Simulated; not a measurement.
# Lu2Cr2C3 (C2/m): the equilibrium volume

At what volume is Lu2Cr2C3 (C2/m) free of pressure?

Computed with an electronic-structure code (DFT PBE, scalar-relativistic, plane waves, PAW, unless a step's input says otherwise).

## 1. The structure to begin with

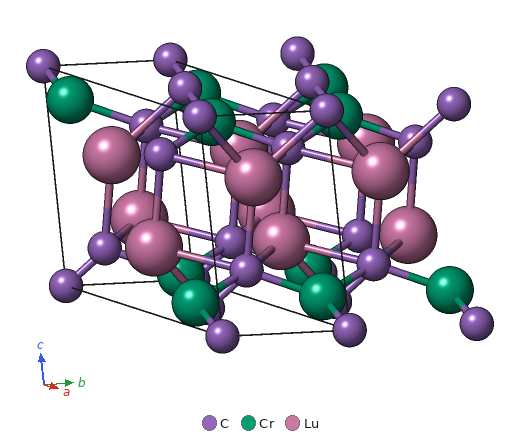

Start, viewed slightly off an axis; carbon purple, chromium teal, lutetium pink. 1×2×1 cells are drawn. Atoms on the faces are drawn again on the opposite ones. The cell drawn here is the conventional one.

Coordinates:

```cif
data_structure
_symmetry_space_group_name_H-M 'C2/m'
_symmetry_Int_Tables_number 12
_cell_length_a 10.4216
_cell_length_b 3.3108
_cell_length_c 5.4099
_cell_angle_alpha 90.000
_cell_angle_beta 106.327
_cell_angle_gamma 90.000
_cell_volume 179.14
loop_
_atom_site_label
_atom_site_type_symbol
_atom_site_symmetry_multiplicity
_atom_site_Wyckoff_symbol
_atom_site_fract_x
_atom_site_fract_y
_atom_site_fract_z
_atom_site_occupancy
C1 C 4 i 0.28204 0.00000 0.23625 1
C2 C 2 a 0.00000 0.00000 0.00000 1
Cr1 Cr 4 i 0.34537 0.50000 0.11829 1
Lu1 Lu 4 i 0.10810 0.50000 0.31502 1
```

The moments start at Cr 2.00 μB.

## 2. The first run (PBE, 6×6×4 mesh)

Contents of input.yaml:

```yaml
crystal:
  lattice:
    - [5.21081558, -1.65541351, 0.0]
    - [5.21081558, 1.65541351, 0.0]
    - [-1.52081417, 0.0, 5.19177233]
  atoms:
    - { symbol: C, position: [0.28203655, 0.28203655, 0.23625342] }
    - { symbol: C, position: [0.71796345, 0.71796345, 0.76374658] }
    - { symbol: C, position: [0.0, 0.0, 0.0] }
    - { symbol: Cr, position: [0.84536559, 0.84536559, 0.11828732], spin: 2.0 }
    - { symbol: Cr, position: [0.15463441, 0.15463441, 0.88171268], spin: 2.0 }
    - { symbol: Lu, position: [0.608099, 0.608099, 0.31501836] }
    - { symbol: Lu, position: [0.391901, 0.391901, 0.68498164] }
basis:
  ecutwfc: 420
kpoints:
  mp_grid: { grid: [6, 6, 4] }
hamiltonian:
  xc: pbe
scf:
  occupations: { method: gaussian, width: 0.1 }
  lower_state_search: "off"
output:
  forces: true
  stress: true
  eigenvalues: true
  populations: true
magnetization:
  spin_polarized: true
```

Started as:

```
$ dft run input.yaml --threads 8 --pin off --max-ram 14336MiB --backend cpu --events-out ev --progress --plain --runs-dir out
```

The log of the run (excerpt; [...] marks lines left out):

```text
Warning: RAYON_NUM_THREADS=8 ignored (pool sized by the plan → 8); use --threads N
Lu: projections on atomic orbitals take those of the free atom [Kr 4d10] 4f14 5s2 5p6 5d1 6s2, of charge +0.00 (hamiltonian.pseudopotentials.projection_atoms); the dataset's partial waves leave at most 5.1e-5 of an orbital's norm unspanned inside its sphere
[...]
Pseudopotentials: kind: paw
Pseudopotential: C, paw, valence charge 4, recommended cutoff 420 eV (normal), C.paw
Pseudopotential: Cr, paw, valence charge 14, recommended cutoff 420 eV (normal), Cr.paw
Pseudopotential: Lu, paw, valence charge 25, recommended cutoff 420 eV (normal), Lu.paw
Functional definition: PBE
[...]
Crystal: 7 atoms, lattice volume = 89.569 Å³
Basis set: ecut = 420 eV, 1759 PW (Γ), exchange–correlation on 80×80×80 points (8 copies of the dense FFT grid, shifted against one another)
Bands: 57, of which v1, the nominal top of the filled ones, is band 45 counted from 1 (44 counted from 0)
Symmetry: 4 space group operations
Space group: C2/m (ITA 12), of the structure as read, at distance tolerance 4.5e-5 Å
Magnetic group: BNS 12.58 (UNI 65), of the structure as read, at distance tolerance 4.5e-5 Å
k-points: 47 of 144
[...]
Starting moments: Σ|m| = 4 μB on 2 of 7 sites
[...]
SCF iter  22: F=-36975.527221 eV  HF=-36975.527221 eV  |F-HF|=6.76e-9  |Δ(HF+E_count)|=   5.89e-9  Δρ=1.07e-6 (↑6.31e-7 ↓1.07e-6)  dr2=2.57e-9  dr2_m=1.67e-10  M=0.395 μB ∫|m|=0.511 μB  ethr=3.57e-12  ⟨swp⟩=2.5  Hψ=21350  notcnv=0
[...]
SCF converged after 22 iterations
Magnetization: 0.3952 μB (45.1976 up, 44.8024 down)
Absolute magnetization: 0.5111 μB (∫|ρ↑−ρ↓|, with the PAW one-centre terms)
Spin contamination: 0.0072 ħ² per cell (⟨S²⟩ above its minimum at these occupations)
[...]
Free energy (F): -36975.527221 eV
[...]
E sigma→0 (E₀):  -36975.515636 eV
Entropy (-TS):   -0.023171 eV (-3.310 meV/atom)
Fermi energy:    16.252760 eV
[...]
--- Forces (eV/Å), atoms counted from 1 ---
  atom   1  C     -0.15742643    -0.00000000    -0.01923985
  atom   2  C      0.15742643     0.00000000     0.01923985
  atom   3  C      0.00000000     0.00000000     0.00000000
  atom   4  Cr    -0.01964169    -0.00000000    -0.19420731
  atom   5  Cr     0.01964169     0.00000000     0.19420731
  atom   6  Lu     0.03631692     0.00000000     0.07982186
  atom   7  Lu    -0.03631692    -0.00000000    -0.07982186
[...]
--- Stress (GPa, compression-positive) ---
       -0.174468       0.000000      -1.030626
        0.000000      -0.661070      -0.000000
       -1.030626      -0.000000      -0.208585
  P = ⅓ Tr σ = -0.3480 GPa (-3.480 kbar)
--- Band table (eV; the first three rows and the last of 94) ---
[...]
--- Löwdin populations: 7 sites ---
  site symbol       q [e]    m [muB]
     0      C      4.6236    -0.0195
     1      C      4.6236    -0.0195
     2      C      4.6003    -0.0202
     3     Cr     13.4291     0.2230
     4     Cr     13.4291     0.2230
     5     Lu     24.5409     0.0033
     6     Lu     24.5409     0.0033
  spilling = 0.002360 (of n_electrons = 90.000000)
```

It took 9.9 s on 8 threads of Arm Neoverse V2, shared host; peak memory 0.83 GiB.

Read off: volume 12.796 Å³/atom, pressure -0.35 GPa, no gap, spin moments in the atoms' spheres Cr 0.17 μB.

(Continued in part 2 of 2.)
